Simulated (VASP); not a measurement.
# NaI: electron bands

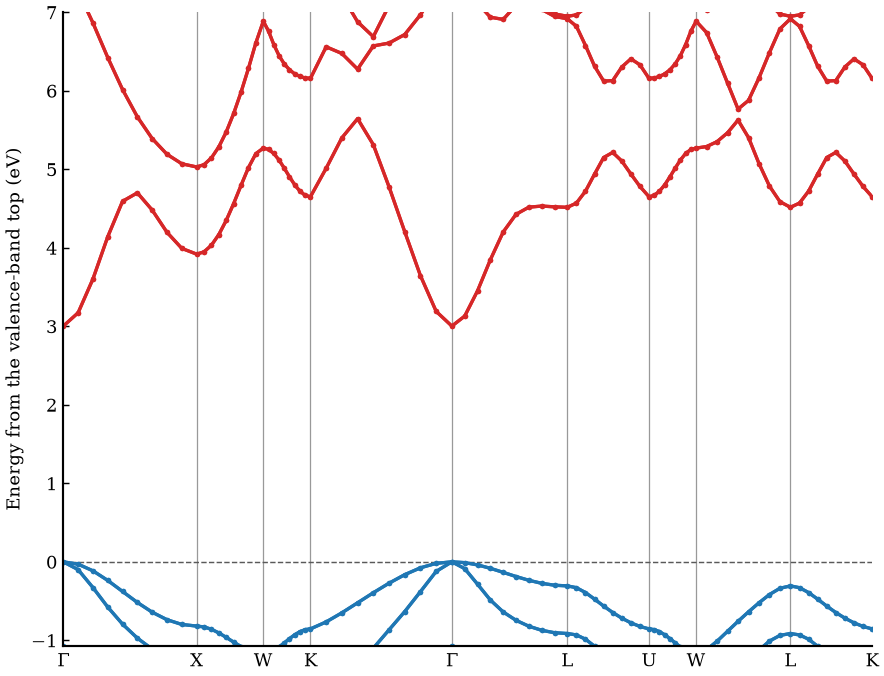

NaI in the cubic space group Fm3̄m, a = 6.473 Å. The bands below were taken from an LDA calculation with spin–orbit coupling by VASP (a plane-wave cutoff of 350 eV and 6 × 6 × 6 k-points). Dots are the computed points. Zero is the top of the valence band.

Both band edges lie at Γ on this path. The smallest gap on the path, 3.00 eV, is a vertical one to within 0.01 eV. Gaps from LDA tend to fall short of measured ones, often by a third or more.

Run time: 53 s on 4 MPI ranks of Intel Xeon Platinum 8259CL at 2.50GHz (Skylake/Cascade Lake), shared host (VASP, SCF and bands, LDA, spin-orbit, NaI, 2 atoms, k-mesh 6×6×6, cutoff 350 eV).
